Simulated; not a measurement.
# V_O in Al₂O₃: formation energy and charge states

An O vacancy (V_O) in Al₂O₃ (R3̄c), in a supercell of 80 atoms. The energies are PBEsol results of an electronic-structure code. Formation energies are given with chemical potentials of the pure elements. For O this is the O-rich limit, where the defect costs the most; under Al-rich conditions every energy is 5.13 eV lower. The solid line is the lowest formation energy, dotted lines continue each charge state, and the slope is the charge.

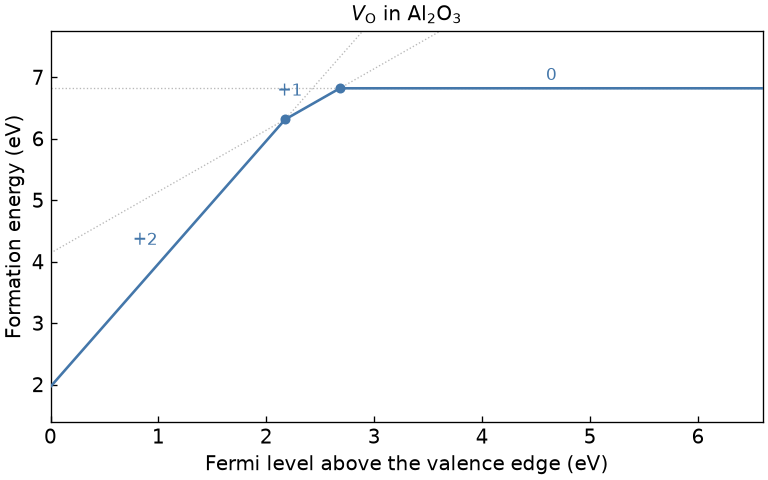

From the valence edge to the conduction edge the lowest charge state goes +2 → +1 → 0. The transition levels are ε(+2/+1) = 2.17 eV and ε(+1/0) = 2.68 eV, counted from the valence edge.

Charge states from +2 to −1 were run. In charge state −1 carriers would sit in a band of the host, so it is left out. The corrections for finite cell size reach 0.63 eV. PBEsol gives a gap of 6.60 eV, probably less than the measured one, and it can misplace deep levels by an eV or more.

Values given without a source come from calculations.

Wall times in the study that this comes from, which may hold more runs than are used here, all on 4 threads of Intel Xeon 6975P-C (Granite Rapids), shared host:

| run | level | formula | atoms | charge | k-mesh | cutoff | runs | wall time |
| --- | --- | --- | --- | --- | --- | --- | --- | --- |
| relaxation of atoms | PBEsol, spin-polarised | Al32O47 | 79 | -1 | 1×1×1 | 420 eV | 1 | 89 s |
| relaxation of atoms | PBEsol | Al32O47 | 79 | 0 | 1×1×1 | 420 eV | 1 | 17 s |
| relaxation of atoms | PBEsol, spin-polarised | Al32O47 | 79 | +1 | 1×1×1 | 420 eV | 1 | 34 s |
| relaxation of atoms | PBEsol | Al32O47 | 79 | +2 | 1×1×1 | 420 eV | 1 | 18 s |
| relaxation of atoms and bands | PBEsol | Al2O3 | 10 | 0 | 2×2×2 | 420 eV | 1 | 1.5 s |
| SCF and fields at the nuclei, from a saved state | PBEsol, spin-polarised | Al32O47 | 79 | -1 | 2×2×2 | 420 eV | 1 | 54 s |
| SCF, from a saved state | PBEsol | Al32O47 | 79 | 0 | 2×2×2 | 420 eV | 4 | 20 to 23 s each |
| SCF and fields at the nuclei, from a saved state | PBEsol, spin-polarised | Al32O47 | 79 | +1 | 2×2×2 | 420 eV | 1 | 53 s |
| SCF, from a saved state | PBEsol | Al32O47 | 79 | +2 | 2×2×2 | 420 eV | 1 | 24 s |
| SCF and bands | PBEsol | Al2O3 | 10 | 0 | 4×4×4 | 420 eV | 1 | 1.4 s |
| place-levels (post-processing) | PBEsol | Al32O47 | 79 | 0 | – | – | 1 | 0.35 s |

Each time is that of one step. Some steps read the files of earlier runs, which need not all be listed here.
